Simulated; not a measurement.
# MgF+ (singlet): one geometry, many settings at distance F1–Mg2 = 2.330 Å

Aim: run MgF+ (singlet) at one geometry under a spread of methods and options, and see what each costs and gives.

Program: an electronic-structure code, Gaussian basis. Level of theory: the settings change from run to run. These are calculated values, not measurements.

41 further runs of the same task are left out: 22 for a known fault of the program, 15 that didn't finish, 4 set aside as unsound or not needed. Runs told in other sessions of the task aren't counted.

**1. The system**

The geometry derives from a PBE0/def2-TZVP stationary point (not a proven minimum). One bond is set to the value named and the two fragments are kept rigid.

2 atoms, charge 1, spin multiplicity 1.

Atoms are counted from 1 here; the program's logs count them from 0.

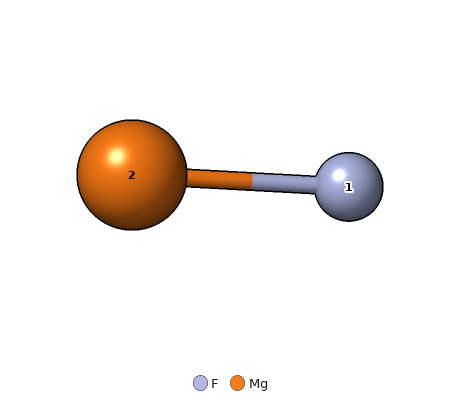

The structure; fluorine light blue, magnesium orange; atoms are numbered from 1 in the order of the file.

**2. MP2 on RHF/def2-SVP**

The input, in.yaml:

```yaml
crystal:
  periodic: [false, false, false]
  atoms:
    - {symbol: F, position_ang: [0.000000, 0.000000, 0.000000]}
    - {symbol: Mg, position_ang: [0.000000, 0.000000, 2.330000]}
basis:
  gaussian: {orbitals: def2-SVP}
total_charge: 1
magnetization: {spin_polarized: false}
correlation: {method: mp2, electrons: outside_noble_gas}
output: {forces: true}
```

Run with:

```console
$ dft run in.yaml --threads 1 --pin off --events-out ev --progress --plain --max-ram 2393MiB
```

The log of the run:

```text
Functional definition: HF
  name "HF"
  cite "Fock, Z. Phys. 61, 126 (1930) doi:10.1007/BF01340294"
  parent pbe
  exchange = exact_x
  correlation = 0
271 factors; integrals over basis functions are off by at most 6.3e-4 eV
mean field evaluation 1: about -8113.4516 eV, gradient 8.0e1 eV
mean field evaluation 2: about -8113.4488 eV, gradient 8.0e1 eV
mean field evaluation 4: about -8123.3150 eV, gradient 2.3e1 eV
mean field evaluation 8: about -8124.5650 eV, gradient 4.9e-1 eV
mean field -8124.56884561 eV, -298.5723980457 hartree, gradient 3.8e-6 eV, S^2 0.000000; 0 other end points of the search recorded, 0 dependent functions left out; unrestricted orbitals would lower it
mean field evaluation 16: about -8124.4647 eV, gradient 4.1e0 eV
6 core orbitals not correlated: weight in the atoms' cores, before any rotation towards them, 1.000 or more for the frozen orbitals, at most 0.000 for the correlated occupied ones
reference -8124.56884561 eV, -298.5723980457 hartree; 4, 4 occupied and 22, 22 virtual orbitals, 271 factors
second order -6.05661091 eV of doubles, -0.00000000 eV of singles
the calculation of the forces begins
Total energy: -8130.62545652 eV, -298.7949743912 hartree
Atom 0 at     0.000000     0.000000     0.000000 Å, force     0.000000     0.000000     4.364141 eV/Å
Atom 1 at     0.000000     0.000000     2.330000 Å, force    -0.000000    -0.000000    -4.364141 eV/Å
Dipole moment:     0.000000     0.000000     2.395341 e Å
```

It took 0.21 s on 1 thread of AMD EPYC 7B13, shared host.

**3. CCSD on RHF/cc-pVDZ**

The input, in.yaml:

```yaml
crystal:
  periodic: [false, false, false]
  atoms:
    - {symbol: F, position_ang: [0.000000, 0.000000, 0.000000]}
    - {symbol: Mg, position_ang: [0.000000, 0.000000, 2.330000]}
basis:
  gaussian: {orbitals: cc-pVDZ}
total_charge: 1
magnetization: {spin_polarized: false}
correlation: {method: ccsd, electrons: all}
scf: {lower_state_search: light}
```

Launched as before.

The log of the run:

```text
Functional definition: HF
  name "HF"
  cite "Fock, Z. Phys. 61, 126 (1930) doi:10.1007/BF01340294"
  parent pbe
  exchange = exact_x
  correlation = 0
291 factors; integrals over basis functions are off by at most 1.3e-3 eV
mean field evaluation 1: about -8117.6868 eV, gradient 8.1e1 eV
mean field evaluation 2: about -8117.6877 eV, gradient 8.1e1 eV
mean field evaluation 4: about -8127.5255 eV, gradient 2.3e1 eV
mean field evaluation 8: about -8128.8318 eV, gradient 5.0e-1 eV
mean field evaluation 16: about -8057.6299 eV, gradient 1.6e2 eV
mean field evaluation 32: about -8114.6336 eV, gradient 1.7e-4 eV
mean field -8128.83289121 eV, -298.7290988310 hartree, gradient 6.8e-6 eV, S^2 0.000000; 0 other end points of the search recorded, 0 dependent functions left out; unrestricted orbitals would lower it
reference -8128.83289121 eV, -298.7290988310 hartree; 10, 10 occupied and 22, 22 virtual orbitals, 291 factors
second order -6.19746351 eV of doubles, -0.00000000 eV of singles
cycle   1  -5.83814392 eV  change    3.6e-1 eV  update   1.4e-1
cycle   2  -6.07789189 eV  change   -2.4e-1 eV  update   8.9e-2
cycle   3  -6.16730840 eV  change   -8.9e-2 eV  update   4.6e-2
cycle   4  -6.20196347 eV  change   -3.5e-2 eV  update   2.5e-2
cycle   5  -6.18451407 eV  change    1.7e-2 eV  update   8.6e-3
cycle   6  -6.17621560 eV  change    8.3e-3 eV  update   5.4e-3
cycle   7  -6.17967388 eV  change   -3.5e-3 eV  update   2.9e-3
cycle   8  -6.18219030 eV  change   -2.5e-3 eV  update   1.2e-3
cycle   9  -6.18216094 eV  change    2.9e-5 eV  update   5.9e-4
cycle  10  -6.18222205 eV  change   -6.1e-5 eV  update   3.2e-4
cycle  11  -6.18231695 eV  change   -9.5e-5 eV  update   9.4e-5
cycle  12  -6.18225568 eV  change    6.1e-5 eV  update   3.6e-5
cycle  13  -6.18224257 eV  change    1.3e-5 eV  update   2.2e-5
WARN: the results are in doubt because among natural orbitals full CI differs from the method by -0.083 eV
Total energy: -8135.01513378 eV, -298.9562920551 hartree
In doubt: among natural orbitals full CI differs from the method by -0.083 eV
```

It took 0.45 s on 1 thread of AMD EPYC 7B13, shared host.

From the report: correlation -6.1822 eV; T1 0.031; largest double amplitude 0.08. Mind the lines of doubt at the end of the log.

**4. CCSD(T) on RHF/cc-pVDZ**

Edit in.yaml of step 3 so:

```diff
@@ -9,3 +9,4 @@
 magnetization: {spin_polarized: false}
-correlation: {method: ccsd, electrons: all}
+correlation: {method: ccsd_t, electrons: valence, diis_vectors: 1}
+accuracy: high
 scf: {lower_state_search: light}
```

The command is unchanged.

The log of the run:

```text
Functional definition: HF
  name "HF"
  cite "Fock, Z. Phys. 61, 126 (1930) doi:10.1007/BF01340294"
  parent pbe
  exchange = exact_x
  correlation = 0
573 factors; integrals over basis functions are off by at most 3.4e-9 eV
mean field evaluation 1: about -8117.6868 eV, gradient 8.1e1 eV
mean field evaluation 2: about -8117.6877 eV, gradient 8.1e1 eV
mean field evaluation 4: about -8127.5258 eV, gradient 2.3e1 eV
mean field evaluation 8: about -8128.8321 eV, gradient 5.0e-1 eV
mean field evaluation 16: about -8128.8330 eV, gradient 2.8e-8 eV
mean field evaluation 32: about -8114.6337 eV, gradient 1.6e-3 eV
mean field -8128.83297461 eV, -298.7291018962 hartree, gradient 2.8e-8 eV, S^2 0.000000; 0 other end points of the search recorded, 0 dependent functions left out; unrestricted orbitals would lower it
2 core orbitals not correlated: weight in the atoms' cores, before any rotation towards them, 1.000 or more for the frozen orbitals, at most 0.000 for the correlated occupied ones
reference -8128.83297461 eV, -298.7291018962 hartree; 8, 8 occupied and 22, 22 virtual orbitals, 573 factors
second order -6.14059761 eV of doubles, -0.00000000 eV of singles
cycle   1  -5.78823404 eV  change    3.5e-1 eV  update   1.4e-1
cycle   2  -6.02740438 eV  change   -2.4e-1 eV  update   8.9e-2
cycle   3  -6.07887848 eV  change   -5.1e-2 eV  update   4.6e-2
cycle   4  -6.09949909 eV  change   -2.1e-2 eV  update   2.9e-2
cycle   5  -6.11721655 eV  change   -1.8e-2 eV  update   1.6e-2
cycle   6  -6.11855807 eV  change   -1.3e-3 eV  update   1.5e-2
cycle   7  -6.12035723 eV  change   -1.8e-3 eV  update   7.4e-3
cycle   8  -6.12890124 eV  change   -8.5e-3 eV  update   5.0e-3
cycle   9  -6.12596178 eV  change    2.9e-3 eV  update   4.3e-3
cycle  10  -6.12851075 eV  change   -2.5e-3 eV  update   3.1e-3
cycle  11  -6.12922260 eV  change   -7.1e-4 eV  update   2.1e-3
cycle  12  -6.13051955 eV  change   -1.3e-3 eV  update   1.5e-3
cycle  13  -6.13037150 eV  change    1.5e-4 eV  update   1.3e-3
cycle  14  -6.13094256 eV  change   -5.7e-4 eV  update   9.7e-4
cycle  15  -6.13109920 eV  change   -1.6e-4 eV  update   6.6e-4
cycle  16  -6.13158904 eV  change   -4.9e-4 eV  update   4.8e-4
cycle  17  -6.13145330 eV  change    1.4e-4 eV  update   4.3e-4
cycle  18  -6.13164736 eV  change   -1.9e-4 eV  update   3.1e-4
cycle  19  -6.13170182 eV  change   -5.4e-5 eV  update   2.2e-4
cycle  20  -6.13184629 eV  change   -1.4e-4 eV  update   1.6e-4
cycle  21  -6.13181330 eV  change    3.3e-5 eV  update   1.5e-4
cycle  22  -6.13187422 eV  change   -6.1e-5 eV  update   1.0e-4
cycle  23  -6.13189102 eV  change   -1.7e-5 eV  update   7.7e-5
cycle  24  -6.13193616 eV  change   -4.5e-5 eV  update   5.7e-5
cycle  25  -6.13192996 eV  change    6.2e-6 eV  update   5.2e-5
cycle  26  -6.13195079 eV  change   -2.1e-5 eV  update   3.5e-5
cycle  27  -6.13195493 eV  change   -4.1e-6 eV  update   2.8e-5
cycle  28  -6.13196943 eV  change   -1.4e-5 eV  update   2.1e-5
cycle  29  -6.13196938 eV  change    4.1e-8 eV  update   1.9e-5
cycle  30  -6.13197737 eV  change   -8.0e-6 eV  update   1.2e-5
cycle  31  -6.13197766 eV  change   -2.9e-7 eV  update   1.0e-5
cycle  32  -6.13198281 eV  change   -5.2e-6 eV  update   8.0e-6
cycle  33  -6.13198348 eV  change   -6.7e-7 eV  update   6.4e-6
cycle  34  -6.13198652 eV  change   -3.0e-6 eV  update   4.4e-6
cycle  35  -6.13198643 eV  change    8.9e-8 eV  update   3.7e-6
cycle  36  -6.13198803 eV  change   -1.6e-6 eV  update   2.9e-6
cycle  37  -6.13198836 eV  change   -3.3e-7 eV  update   2.2e-6
cycle  38  -6.13198984 eV  change   -1.5e-6 eV  update   1.6e-6
cycle  39  -6.13198962 eV  change    2.2e-7 eV  update   1.3e-6
cycle  40  -6.13199022 eV  change   -6.0e-7 eV  update   1.0e-6
cycle  41  -6.13199030 eV  change   -7.8e-8 eV  update   7.1e-7
cycle  42  -6.13199094 eV  change   -6.4e-7 eV  update   5.2e-7
cycle  43  -6.13199076 eV  change    1.9e-7 eV  update   4.6e-7
cycle  44  -6.13199096 eV  change   -2.1e-7 eV  update   3.3e-7
cycle  45  -6.13199100 eV  change   -3.9e-8 eV  update   2.7e-7
cycle  46  -6.13199127 eV  change   -2.7e-7 eV  update   1.9e-7
cycle  47  -6.13199114 eV  change    1.4e-7 eV  update   1.7e-7
cycle  48  -6.13199122 eV  change   -8.7e-8 eV  update   9.7e-8
cycle  49  -6.13199122 eV  change  -8.1e-10 eV  update   7.8e-8
cycle  50  -6.13198991 eV  change    1.3e-6 eV  update   1.2e-7
cycle  51  -6.13198993 eV  change   -2.9e-8 eV  update   6.4e-8
cycle  52  -6.13198990 eV  change    3.1e-8 eV  update   2.8e-8
cycle  53  -6.13198988 eV  change    1.9e-8 eV  update   2.1e-8
cycle  54  -6.13198988 eV  change    7.0e-9 eV  update   1.2e-8
cycle  55  -6.13198987 eV  change    7.0e-9 eV  update   1.0e-8
cycle  56  -6.13198987 eV  change   -2.3e-9 eV  update   6.9e-9
cycle  57  -6.13198987 eV  change    1.4e-9 eV  update   5.5e-9
cycle  58  -6.13198987 eV  change   -1.4e-9 eV  update   3.8e-9
cycle  59  -6.13198987 eV  change    1.4e-9 eV  update   3.2e-9
cycle  60  -6.13198987 eV  change   -1.5e-9 eV  update   2.4e-9
cycle  61  -6.13198987 eV  change  -8.5e-12 eV  update   1.8e-9
cycle  62  -6.13198987 eV  change  -9.1e-10 eV  update   1.2e-9
cycle  63  -6.13198987 eV  change   3.9e-10 eV  update   1.1e-9
perturbative correction -0.18469418 eV, -0.0067873858 hartree
Total energy: -8135.14965866 eV, -298.9612357534 hartree
```

Wall time 1 s (1 thread of AMD EPYC 7B13, shared host).

From the report: correlation -6.3167 eV; T1 0.035; largest double amplitude 0.08.

**5. BCCD(T) on RHF/def2-mTZVP**

The input, in.yaml:

```yaml
crystal:
  periodic: [false, false, false]
  atoms:
    - {symbol: F, position_ang: [0.000000, 0.000000, 0.000000]}
    - {symbol: Mg, position_ang: [0.000000, 0.000000, 2.330000]}
basis:
  gaussian: {orbitals: def2-mTZVP}
total_charge: 1
magnetization: {spin_polarized: false}
correlation: {method: bccd_t, electrons: outside_noble_gas}
accuracy: high
scf: {omitted_lower_state_checks: [cluster_reference]}
output: {forces: true}
```

The command is unchanged.

The log of the run:

```text
Functional definition: HF
  name "HF"
  cite "Fock, Z. Phys. 61, 126 (1930) doi:10.1007/BF01340294"
  parent pbe
  exchange = exact_x
  correlation = 0
these checks for a lower state are left out or cut short: cluster_reference
555 factors; integrals over basis functions are off by at most 6.3e-9 eV
mean field evaluation 1: about -8118.0449 eV, gradient 8.9e1 eV
mean field evaluation 2: about -8118.0454 eV, gradient 8.9e1 eV
mean field evaluation 4: about -8127.8357 eV, gradient 3.0e1 eV
mean field evaluation 8: about -8129.7160 eV, gradient 6.9e-1 eV
mean field evaluation 16: about -8129.7199 eV, gradient 4.7e-7 eV
mean field -8129.71991047 eV, -298.7616961878 hartree, gradient 1.1e-8 eV, S^2 0.000000; 0 other end points of the search recorded, 0 dependent functions left out; unrestricted orbitals would lower it
6 core orbitals not correlated: weight in the atoms' cores, before any rotation towards them, 1.000 or more for the frozen orbitals, at most 0.000 for the correlated occupied ones
reference -8129.71991047 eV, -298.7616961878 hartree; 4, 4 occupied and 23, 23 virtual orbitals, 555 factors
second order -6.34736973 eV of doubles, -0.00000000 eV of singles
cycle   1  -5.79458774 eV  change    5.5e-1 eV  update   1.3e-1
cycle   2  -6.09143689 eV  change   -3.0e-1 eV  update   9.6e-2
cycle   3  -6.16220186 eV  change   -7.1e-2 eV  update   3.5e-2
cycle   4  -6.17683112 eV  change   -1.5e-2 eV  update   2.2e-2
cycle   5  -6.15705605 eV  change    2.0e-2 eV  update   8.9e-3
cycle   6  -6.15570066 eV  change    1.4e-3 eV  update   4.2e-3
cycle   7  -6.15805193 eV  change   -2.4e-3 eV  update   2.1e-3
cycle   8  -6.15752542 eV  change    5.3e-4 eV  update   7.7e-4
cycle   9  -6.15728824 eV  change    2.4e-4 eV  update   2.8e-4
cycle  10  -6.15742482 eV  change   -1.4e-4 eV  update   1.4e-4
cycle  11  -6.15758993 eV  change   -1.7e-4 eV  update   3.8e-5
cycle  12  -6.15757865 eV  change    1.1e-5 eV  update   1.4e-5
cycle  13  -6.15758150 eV  change   -2.8e-6 eV  update   5.6e-6
cycle  14  -6.15758537 eV  change   -3.9e-6 eV  update   1.5e-6
cycle  15  -6.15758372 eV  change    1.6e-6 eV  update   5.2e-7
cycle  16  -6.15758298 eV  change    7.4e-7 eV  update   1.5e-7
cycle  17  -6.15758331 eV  change   -3.3e-7 eV  update   8.3e-8
cycle  18  -6.15758342 eV  change   -1.1e-7 eV  update   3.8e-8
cycle  19  -6.15758278 eV  change    6.4e-7 eV  update   9.0e-8
cycle  20  -6.15758294 eV  change   -1.6e-7 eV  update   7.6e-8
cycle  21  -6.15758291 eV  change    3.7e-8 eV  update   2.0e-8
cycle  22  -6.15758288 eV  change    2.6e-8 eV  update   4.1e-9
cycle  23  -6.15758288 eV  change    3.0e-9 eV  update   1.7e-9
cycle  24  -6.15758288 eV  change   -1.9e-9 eV  update  6.3e-10
cycle  25  -6.15758288 eV  change  -6.8e-10 eV  update  2.8e-10
perturbative correction -0.26271087 eV, -0.0096544464 hartree
the calculation of the forces begins
Total energy: -8136.14020422 eV, -298.9976376312 hartree
Atom 0 at     0.000000     0.000000     0.000000 Å, force     0.000000    -0.000000     3.704269 eV/Å
Atom 1 at     0.000000     0.000000     2.330000 Å, force    -0.000000     0.000000    -3.704269 eV/Å
Dipole moment:     0.000000    -0.000000     2.424238 e Å
Checks for a lower state left out: cluster_reference
```

It took 1 s on 1 thread of AMD EPYC 7B13, shared host.

From the report: correlation -6.4203 eV; largest double amplitude 0.08.

**6. CCSDT/cc-pVDZ**

The input, in.yaml:

```yaml
crystal:
  periodic: [false, false, false]
  atoms:
    - {symbol: F, position_ang: [0.000000, 0.000000, 0.000000]}
    - {symbol: Mg, position_ang: [0.000000, 0.000000, 2.330000]}
basis:
  gaussian: {orbitals: cc-pVDZ}
total_charge: 1
magnetization: {spin_polarized: false}
hamiltonian: {xc: {name: B3LYP}}
correlation: {method: ccsdt, electrons: outside_noble_gas}
scf: {omitted_lower_state_checks: [cluster_reference]}
output: {forces: true}
```

Launched as before.

The log of the run:

```text
Functional definition: B3LYP
  name "B3LYP"
  cite "Stephens, Devlin, Chabalowski & Frisch, J. Phys. Chem. 98, 11623 (1994) doi:10.1021/j100096a001"
  cite "Becke, Phys. Rev. A 38, 3098 (1988) doi:10.1103/PhysRevA.38.3098"
  cite "Lee, Yang & Parr, Phys. Rev. B 37, 785 (1988) doi:10.1103/PhysRevB.37.785"
  cite "Vosko, Wilk & Nusair, Can. J. Phys. 58, 1200 (1980) doi:10.1139/p80-159"
  parameter a0 = 0.2
  parameter ax = 0.72
  parameter ac = 0.81
  exchange = (1 - a0 - ax)*slater_x + ax*b88_x + a0*exact_x
  correlation = (1 - ac)*vwn_rpa_c + ac*lyp_c
these checks for a lower state are left out or cut short: cluster_reference
526 factors; integrals over basis functions are off by at most 1.7e-7 eV
mean field evaluation 1: about -8132.4728 eV, gradient 1.1e2 eV
mean field evaluation 2: about -8132.4680 eV, gradient 1.1e2 eV
mean field evaluation 4: about -8143.1482 eV, gradient 6.9e1 eV
mean field evaluation 8: about -8152.7141 eV, gradient 2.0e0 eV
mean field evaluation 16: about -8152.7135 eV, gradient 1.5e-5 eV
mean field evaluation 32: about -8048.1738 eV, gradient 6.3e1 eV
mean field -8152.71346579 eV, -299.6066937602 hartree, gradient 2.3e-6 eV, S^2 0.000000; 0 other end points of the search recorded, 0 dependent functions left out
6 core orbitals not correlated: weight in the atoms' cores, before any rotation towards them, 1.000 or more for the frozen orbitals, at most 0.000 for the correlated occupied ones
reference -8128.33287439 eV, -298.7107235519 hartree; 4, 4 occupied and 22, 22 virtual orbitals, 526 factors
second order -6.79053071 eV of doubles, -0.37861492 eV of singles
cycle   1  -5.73373242 eV  change     1.4e0 eV  update   2.6e-1
cycle   2  -6.49049552 eV  change   -7.6e-1 eV  update   3.4e-1
cycle   3  -6.58418546 eV  change   -9.4e-2 eV  update   2.9e-2
cycle   4  -6.68095581 eV  change   -9.7e-2 eV  update   1.8e-2
cycle   5  -6.68199759 eV  change   -1.0e-3 eV  update   1.3e-2
cycle   6  -6.66982487 eV  change    1.2e-2 eV  update   8.7e-3
cycle   7  -6.67242449 eV  change   -2.6e-3 eV  update   3.4e-3
cycle   8  -6.67422412 eV  change   -1.8e-3 eV  update   2.1e-3
cycle   9  -6.67593984 eV  change   -1.7e-3 eV  update   1.3e-3
cycle  10  -6.67525050 eV  change    6.9e-4 eV  update   6.6e-4
cycle  11  -6.67673205 eV  change   -1.5e-3 eV  update   4.7e-4
cycle  12  -6.67683984 eV  change   -1.1e-4 eV  update   2.4e-4
cycle  13  -6.67672976 eV  change    1.1e-4 eV  update   1.5e-4
cycle  14  -6.67677320 eV  change   -4.3e-5 eV  update   6.5e-5
cycle  15  -6.67672849 eV  change    4.5e-5 eV  update   4.2e-5
cycle  16  -6.67669173 eV  change    3.7e-5 eV  update   2.8e-5
cycle  17  -6.67669074 eV  change    9.9e-7 eV  update   9.8e-6
cycle  18  -6.67669263 eV  change   -1.9e-6 eV  update   4.0e-6
cycle  19  -6.67669639 eV  change   -3.8e-6 eV  update   3.2e-6
cycle  20  -6.67669357 eV  change    2.8e-6 eV  update   1.5e-6
cycle  21  -6.67669361 eV  change   -3.5e-8 eV  update   8.8e-7
the calculation of the forces begins
Total energy: -8135.00956800 eV, -298.9560875164 hartree
Atom 0 at     0.000000     0.000000     0.000000 Å, force     0.000000     0.000000     3.980829 eV/Å
Atom 1 at     0.000000     0.000000     2.330000 Å, force     0.000000    -0.000000    -3.980829 eV/Å
Dipole moment:     0.000000     0.000000     2.239402 e Å
Checks for a lower state left out: cluster_reference
```

Run time: 4 s. Hardware: 1 thread of AMD EPYC 7B13, shared host.

From the report: correlation -6.6767 eV; T1 0.017; largest double amplitude 0.11. The orbitals are Kohn-Sham ones, so correlation energy and T1 don't compare with those on Hartree-Fock orbitals.

**7. NEVPT2(2,2)/cc-pVDZ**

The input, in.yaml:

```yaml
crystal:
  periodic: [false, false, false]
  atoms:
    - {symbol: F, position_ang: [0.000000, 0.000000, 0.000000]}
    - {symbol: Mg, position_ang: [0.000000, 0.000000, 2.330000]}
basis:
  gaussian: {orbitals: cc-pVDZ}
total_charge: 1
correlation: {method: sc_nevpt2, electrons: all, active_space: {window: {electrons: 2, orbitals: 2}, states: [{multiplicity: 1, weights: [0.5, 0.5]}]}}
```

The command is unchanged.

The log of the run:

```text
Functional definition: HF
  name "HF"
  cite "Fock, Z. Phys. 61, 126 (1930) doi:10.1007/BF01340294"
  parent pbe
  exchange = exact_x
  correlation = 0
526 factors; integrals over basis functions are off by at most 1.7e-7 eV
mean field evaluation 1: about -8117.6868 eV, gradient 8.1e1 eV
mean field evaluation 2: about -8117.6877 eV, gradient 8.1e1 eV
mean field evaluation 4: about -8127.5258 eV, gradient 2.3e1 eV
mean field evaluation 8: about -8128.8321 eV, gradient 5.0e-1 eV
mean field -8128.83297458 eV, -298.7291018948 hartree, gradient 6.1e-6 eV, S^2 0.000000; 0 other end points of the search recorded, 0 dependent functions left out; unrestricted orbitals would lower it
reference -8128.83297458 eV, -298.7291018948 hartree; 10, 10 occupied and 22, 22 virtual orbitals, 526 factors
state -8127.91322117 eV, -298.6953015806 hartree
state -8127.89723546 eV, -298.6947141167 hartree
state -8127.91322117 eV, -298.6953015806 hartree; corrected -8133.65790675 eV, -298.9064148816 hartree
state -8127.89723546 eV, -298.6947141167 hartree; corrected -8135.32479702 eV, -298.9676719692 hartree
Total energy: -8134.49135188 eV, -298.9370434254 hartree
```

It took 0.7 s on 1 thread of AMD EPYC 7B13, shared host.

From the report: 2 determinants; active occupations (of the averaged states) 1.50, 0.50.

(Continued in part 2 of 2.)
